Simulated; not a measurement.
# Image charges in a defect calculation: Br_i in BaBr₂

A Br interstitial, placed in a void with 4 neighbours (Br_i) in BaBr₂ (Pnma), in a supercell of 72 atoms. The total energies were computed with PBEsol. The same total energies are turned into formation energies twice: with the image charges screened by the host's static dielectric constant, and with the electronic dielectric constant.

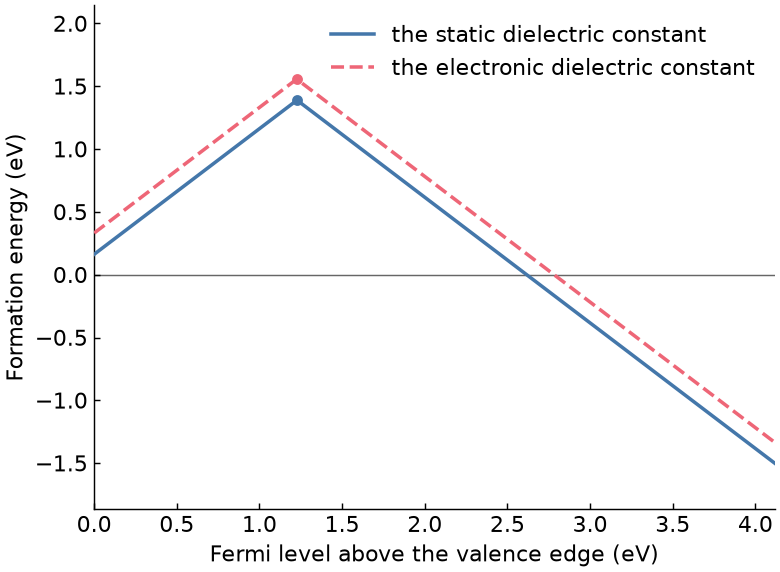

| charge state | static dielectric constant (eV) | the electronic dielectric constant (eV) | difference (eV) |
| --- | --- | --- | --- |
| +1 | 0.16 | 0.33 | 0.17 |
| 0 | 1.78 | 1.78 | 0.00 |
| −1 | 2.62 | 2.78 | 0.17 |

The ions were relaxed, so their share of the screening is missing; the state +1 shifts up by 0.17 eV, while the neutral one stays. ε(+1/−1) moves from 1.23 to 1.23 eV above the valence edge. Energies are for the Fermi level at the valence edge, with pure elements as references.

Wall times in the study that this comes from, which may hold more runs than are used here, all on 4 threads of Arm Neoverse V1, shared host:

| run | level | formula | atoms | charge | k-mesh | cutoff | runs | wall time |
| --- | --- | --- | --- | --- | --- | --- | --- | --- |
| relaxation of atoms | PBEsol | Ba24Br49 | 73 | -1 | 1×1×1 | 420 eV | 1 | 5.9 min |
| relaxation of atoms | PBEsol, spin-polarised | Ba24Br49 | 73 | 0 | 1×1×1 | 420 eV | 1 | 16 min |
| relaxation of atoms | PBEsol | Ba24Br49 | 73 | +1 | 1×1×1 | 420 eV | 1 | 19 min |
| relaxation of atoms | PBEsol | BaBr2 | 36 | 0 | 2×1×1 | 420 eV | 1 | 21 s |
| SCF and bands | PBEsol | BaBr2 | 12 | 0 | 4×6×3 | 420 eV | 2 | 72 s each |
| SCF, from a saved state | PBEsol | Ba24Br49 | 73 | -1 | 2×2×2 | 420 eV | 1 | 7.7 min |
| SCF, from a saved state | PBEsol, spin-polarised | Ba24Br49 | 73 | 0 | 2×2×2 | 420 eV | 2 | 20 to 24 min each |
| SCF and fields at the nuclei, from a saved state | PBEsol, spin-polarised | Ba24Br49 | 73 | 0 | 2×2×2 | 420 eV | 1 | 15 min |
| SCF, from a saved state | PBEsol | Ba24Br49 | 73 | +1 | 2×2×2 | 420 eV | 1 | 8.5 min |
| SCF | PBEsol | BaBr2 | 36 | 0 | 4×2×2 | 420 eV | 1 | 19 s |
| place-levels (post-processing) | PBEsol | Ba24Br49 | 73 | 0 | – | – | 1 | 0.39 s |
| place-levels (post-processing) (altered settings) | PBEsol | Ba24Br49 | 73 | 0 | – | – | 1 | 0.38 s |

Each time is that of one step. Some steps read the files of earlier runs, which need not all be listed here.
